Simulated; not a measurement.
# Charge states of Ag_Li in LiF

Ag on a Li site (Ag_Li) in LiF (Fm3̄m), in a supercell of 54 atoms, by PBEsol. Formation energies are given with chemical potentials of the pure elements. For Li that is the Li-rich limit. Other conditions shift all charge states alike, by an amount that depends on the compounds of Ag too. The solid line is the lowest formation energy, dotted lines continue each charge state, and the slope is the charge.

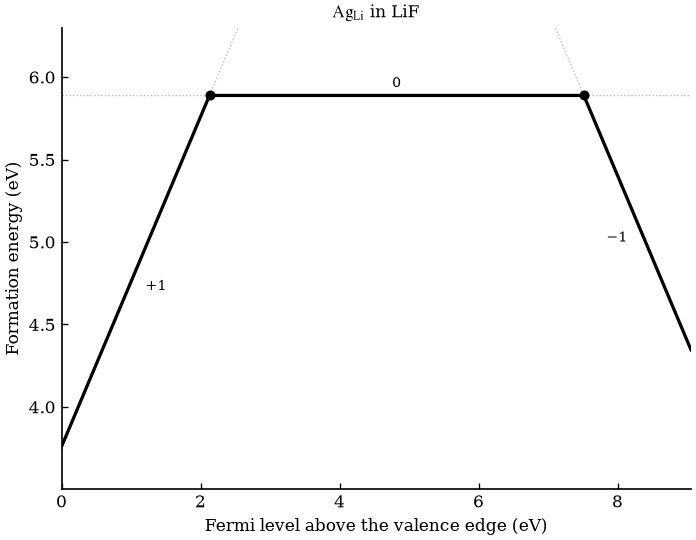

As the Fermi level rises through the gap, the lowest state goes +1 → 0 → −1. The transition levels are ε(+1/0) = 2.13 eV and ε(0/−1) = 7.52 eV above the valence edge.

| charge state | formation energy at the valence edge (eV) | at the conduction edge (eV) |
| --- | --- | --- |
| +1 | 3.76 | 12.82 |
| 0 | 5.89 | 5.89 |
| −1 | 13.40 | 4.35 |

Charge states from +1 to −1 were run. The corrections for finite cell size reach 0.97 eV. The gap of 9.06 eV is that of PBEsol, which is as a rule too small; with a hybrid functional levels can move by an eV or more too. The chemical potential of Ag is that of the pure element; where a compound with the host's elements holds it more firmly, the true limit is lower, which raises all these energies alike and leaves the levels alone.

Unless a measurement is named, the values are calculated.

Measured cost of this study's runs, whether or not they are used above, all on 4 threads of Arm Neoverse V1, shared host:

| run | level | formula | atoms | charge | k-mesh | cutoff | runs | wall time |
| --- | --- | --- | --- | --- | --- | --- | --- | --- |
| relaxation of atoms | PBEsol, spin-polarised | Li26AgF27 | 54 | -1 | 1×1×1 | 420 eV | 1 | 39 s |
| relaxation of atoms | PBEsol | Li26AgF27 | 54 | 0 | 1×1×1 | 420 eV | 1 | 28 s |
| relaxation of atoms | PBEsol, spin-polarised | Li26AgF27 | 54 | +1 | 1×1×1 | 420 eV | 1 | 89 s |
| SCF and bands | PBEsol | LiF | 2 | 0 | 3×3×3 | 420 eV | 1 | 0.63 s |
| SCF and fields at the nuclei, from a saved state | PBEsol, spin-polarised | Li26AgF27 | 54 | -1 | 2×2×2 | 420 eV | 1 | 76 s |
| SCF, from a saved state | PBEsol | Li26AgF27 | 54 | 0 | 2×2×2 | 420 eV | 3 | 25 to 29 s each |
| SCF and fields at the nuclei, from a saved state | PBEsol, spin-polarised | Li26AgF27 | 54 | +1 | 2×2×2 | 420 eV | 1 | 64 s |
| SCF and bands | PBEsol | LiF | 2 | 0 | 6×6×6 | 420 eV | 1 | 0.71 s |
| place-levels (post-processing) | PBEsol | Li26AgF27 | 54 | 0 | – | – | 1 | 0.36 s |

Each time is that of one step. Some steps read the files of earlier runs, which need not all be listed here.
